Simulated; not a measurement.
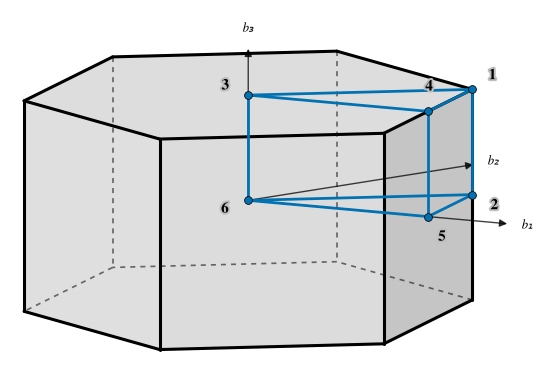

For ZrSc, the end point of a relaxation with DFT LDA, scalar-relativistic, plane waves, PAW: the first Brillouin zone of a primitive hexagonal lattice (hP; extended symbol hP2) is drawn with its special points numbered. All values are computed from the atomic coordinates in the standard setting (tolerance 0.002 Å).

a = 3.185 Å, b = 3.185 Å, c = 5.007 Å, α = 90.00°, β = 90.00°, γ = 120.00°.

Labels and path follow the convention of Hinuma et al. (2017), as computed by seekpath; the arrows show the directions of the reciprocal primitive vectors b₁, b₂, b₃, in which coordinates are given.

Which special point is each number?

| no. | label | coordinates |
| --- | --- | --- |
| 1 | H | (1/3, 1/3, 1/2) |
| 2 | K | (1/3, 1/3, 0) |
| 3 | A | (0, 0, 1/2) |
| 4 | L | (1/2, 0, 1/2) |
| 5 | M | (1/2, 0, 0) |
| 6 | Γ | (0, 0, 0) |

The LDA cell relaxation behind this (2 atoms in its input) took 13 s (wall time) on one thread (processor not recorded). The program was a development build.
